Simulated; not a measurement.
# CH₅AlClNOSi: one molecule under many settings, part 2 of 2

Gaussian basis; the settings change from run to run. The steps go on from the part before.

### Step 9. r2SCAN0/def2-mTZVP

This run has the search for lower states set to light.

in.yaml

```yaml
crystal:
  periodic: [false, false, false]
  atoms:
    - {symbol: Si, position_ang: [1.125448, -1.989443, -0.215628]}
    - {symbol: N, position_ang: [1.158881, -0.276710, 0.074748]}
    - {symbol: Al, position_ang: [-0.204486, 0.830875, 0.010466]}
    - {symbol: O, position_ang: [-1.884757, 0.860548, -0.316993]}
    - {symbol: C, position_ang: [-1.492879, 2.194537, 0.081487]}
    - {symbol: Cl, position_ang: [-2.220351, 2.707029, 1.630604]}
    - {symbol: H, position_ang: [-0.282568, -2.321390, -0.549315]}
    - {symbol: H, position_ang: [2.014181, -2.366367, -1.346225]}
    - {symbol: H, position_ang: [1.553541, -2.755361, 0.984180]}
    - {symbol: H, position_ang: [2.062696, 0.107417, 0.316632]}
    - {symbol: H, position_ang: [-1.764307, 2.951969, -0.649258]}
basis:
  gaussian: {orbitals: def2-mTZVP}
hamiltonian: {xc: {name: r2SCAN0}}
scf: {lower_state_search: light}
output: {forces: true}
```

Launch:

```console
$ dft run in.yaml --threads 4 --pin off --events-out ev --progress --plain --max-ram 10444MiB
```

Standard output:

```text
Functional definition: r2SCAN0
  name "r2SCAN0"
  cite "Bursch, Neugebauer, Ehlert & Grimme, J. Chem. Phys. 156, 134105 (2022) doi:10.1063/5.0086040"
  cite "Furness, Kaplan, Ning, Perdew & Sun, J. Phys. Chem. Lett. 11, 8208 (2020) doi:10.1021/acs.jpclett.0c02405"
  cite "Furness, Kaplan, Ning, Perdew & Sun, J. Phys. Chem. Lett. 11, 9248 (2020) doi:10.1021/acs.jpclett.0c03077"
  parent r2scan
  parameter a = 0.25
  parameter k0 = 0.174
  parameter k1 = 0.065
  parameter a1 = 4.9479
  exchange = (1 - a)*r2scan_x(k0 = k0, k1 = k1, a1 = a1) + a*exact_x
  correlation = r2scan_c
1282 factors; integrals over basis functions are off by at most 1.2e-3 eV
mean field evaluation 1: about -31637.9557 eV, gradient 7.8e1 eV
mean field evaluation 2: about -31614.7027 eV, gradient 1.3e2 eV
mean field evaluation 4: about -31649.2621 eV, gradient 1.0e1 eV
mean field evaluation 8: about -31649.6405 eV, gradient 3.1e-1 eV
mean field evaluation 16: about -31649.6408 eV, gradient 1.4e-4 eV
mean field -31649.64081214 eV, -1163.1028469490 hartree, gradient 3.1e-5 eV, S^2 0.000000; 0 other end points of the search recorded, 0 dependent functions left out
the calculation of the forces begins
reference -31649.64082407 eV, -1163.1028473874 hartree; 35, 35 occupied and 108, 108 virtual orbitals, 1282 factors
Total energy: -31649.64082407 eV, -1163.1028473874 hartree
Atom 0 at     1.125448    -1.989443    -0.215628 Å, force     0.008811    -0.114310    -0.014300 eV/Å
Atom 1 at     1.158881    -0.276710     0.074748 Å, force    -0.047927     0.100914     0.008061 eV/Å
Atom 2 at    -0.204486     0.830875     0.010466 Å, force    -0.026450    -0.018577    -0.015442 eV/Å
Atom 3 at    -1.884757     0.860548    -0.316993 Å, force     0.084689     0.067147     0.039034 eV/Å
Atom 4 at    -1.492879     2.194537     0.081487 Å, force     0.180242    -0.028348    -0.450834 eV/Å
Atom 5 at    -2.220351     2.707029     1.630604 Å, force    -0.183700     0.099040     0.339839 eV/Å
Atom 6 at    -0.282568    -2.321390    -0.549315 Å, force     0.110685     0.014174     0.022061 eV/Å
Atom 7 at     2.014181    -2.366367    -1.346225 Å, force    -0.067023     0.014310     0.081851 eV/Å
Atom 8 at     1.553541    -2.755361     0.984180 Å, force    -0.030562     0.043570    -0.092616 eV/Å
Atom 9 at     2.062696     0.107417     0.316632 Å, force    -0.045851    -0.030855    -0.014242 eV/Å
Atom 10 at    -1.764307     2.951969    -0.649258 Å, force     0.017087    -0.147064     0.096588 eV/Å
Dipole moment:     0.964853    -0.234871    -0.215698 e Å
```

Wall time 2 s (4 threads of Intel Xeon 6975P-C, shared host).

Largest force 0.486 eV/Å, dipole 4.88 D.

### Step 10. wB97X/cc-pVTZ

Set apart from the defaults: density fitting with def2-universal-jkfit.

Edit in.yaml of step 9 so:

```diff
@@ -15,5 +15,3 @@
 basis:
-  gaussian: {orbitals: def2-mTZVP}
-hamiltonian: {xc: {name: r2SCAN0}}
-scf: {lower_state_search: light}
-output: {forces: true}
+  gaussian: {orbitals: cc-pVTZ, fitting: {mean_field: def2-universal-jkfit}}
+hamiltonian: {xc: {name: wB97X}}
```

The command is unchanged.

Standard output:

```text
Functional definition: wB97X
  name "wB97X"
  cite "Chai & Head-Gordon, J. Chem. Phys. 128, 084106 (2008) doi:10.1063/1.2834918"
  cite "Becke, J. Chem. Phys. 107, 8554 (1997) doi:10.1063/1.475007"
  parameter omega = 0.3/bohr
  parameter cx = 0.157706
  parameter cx1 = 0.726479
  parameter cx2 = 1.04760
  parameter cx3 = -5.70635
  parameter cx4 = 13.2794
  parameter css1 = -4.33879
  parameter css2 = 18.2308
  parameter css3 = -31.7430
  parameter css4 = 17.2901
  parameter cos1 = 2.37031
  parameter cos2 = -11.3995
  parameter cos3 = 6.58405
  parameter cos4 = -3.78132
  # The coefficients of nought are those of the uniform gas.
  exchange = spin_sum(e_x_unif_sr(omega)*poly(b97_u_x, 1 - cx, cx1, cx2, cx3, cx4)) + cx*exact_x_sr(omega)
      + exact_x_lr(omega)
  correlation = spin_sum(e_c_pw_same_spin*poly(b97_u_same, 1, css1, css2, css3, css4))
      + integral(e_c_pw_opposite_spin*poly(b97_u_opposite, 1, cos1, cos2, cos3, cos4))
703 factors; integrals over basis functions are off by at most 1.1e0 eV
703 factors; integrals over basis functions are off by at most 4.5e-6 eV
mean field evaluation 1: about -31646.0241 eV, gradient 6.9e1 eV
mean field evaluation 2: about -31642.5157 eV, gradient 8.3e1 eV
mean field evaluation 4: about -31654.7386 eV, gradient 4.6e0 eV
mean field evaluation 8: about -31654.7810 eV, gradient 1.1e-1 eV
mean field evaluation 16: about -31654.7811 eV, gradient 5.3e-5 eV
mean field -31654.78105848 eV, -1163.2917475177 hartree, gradient 5.5e-5 eV, S^2 0.000000; 0 other end points of the search recorded, 0 dependent functions left out
reference -31654.78101555 eV, -1163.2917459403 hartree; 35, 35 occupied and 227, 227 virtual orbitals, 703 factors
Total energy: -31654.78101555 eV, -1163.2917459403 hartree
```

It took 4.1 s on 4 threads of Intel Xeon 6975P-C, shared host; peak memory 0.87 GiB.

### Step 11. All runs side by side

| level | charge | multiplicity | geometry | functions | energy (eV) | time |
| --- | --- | --- | --- | --- | --- | --- |
| B2PLYP/def2-TZVPP | 0 | 3 | relaxed | 289 | -31639.808 | 11 s |
| CAM-B3LYP/aug-cc-pVDZ | 0 | 1 | shaken | 195 | -31650.394 | 3.8 s |
| wB97X/aug-cc-pVTZ | 0 | 1 | scaled | 403 | -31652.287 | 16 s |
| wB97X-V/def2-SVP | 0 | 1 | shaken | 121 | -31628.460 | 3.4 s |
| LC-wPBE/def2-mTZVP | 0 | 1 | relaxed | 143 | -31644.130 | 1 s |
| MP2/x2c-TZVPPall | 0 | 1 | relaxed | 289 | -31677.177 | 7.5 s |
| RPA/cc-pVDZ | 0 | 1 | shaken | 121 | -31611.436 | 1.7 s |
| r2SCAN0/def2-mTZVP | 0 | 1 | relaxed | 143 | -31649.641 | 2 s |
| wB97X/cc-pVTZ | 0 | 1 | relaxed | 262 | -31654.781 | 4.1 s |

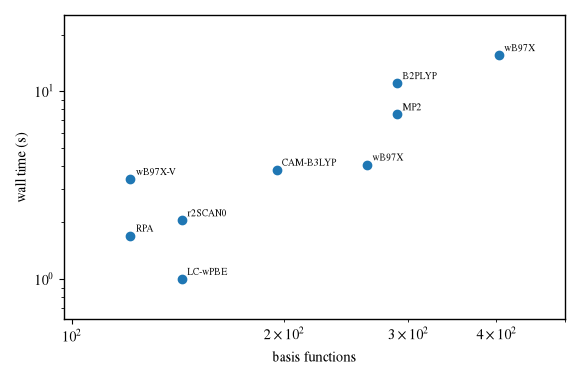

Wall time against the number of basis functions (shared host).

### Step 12. What came out

The summary covers parts 1 to 2.

| quantity | value |
| --- | --- |
| runs | 9 |
| quickest | LC-wPBE/def2-mTZVP, 1 s |
| slowest | wB97X/aug-cc-pVTZ, 16 s |
| spread of total energies, same state and geometry | 33.0 eV |
| dipole, same state and geometry | 4.69 to 4.88 D |

In words: wB97X/aug-cc-pVTZ took 16 times as long as LC-wPBE/def2-mTZVP. The jobs differ in tasks and options as well as level. Total energies at one charge and spin differ by 33 eV between levels, so only differences within one level mean anything. Some of these runs are scalar-relativistic and others not, which shifts the totals of all-electron atoms past neon by several eV an atom and more; core potentials, where a basis has them, take the core out of the total altogether. At the PBE0-D4/def2-TZVP geometry and in the same state, the sound runs without point charges leave forces up to 0.74 eV/Å (MP2/x2c-TZVPPall), against 19.9 eV/Å where the atoms were moved.
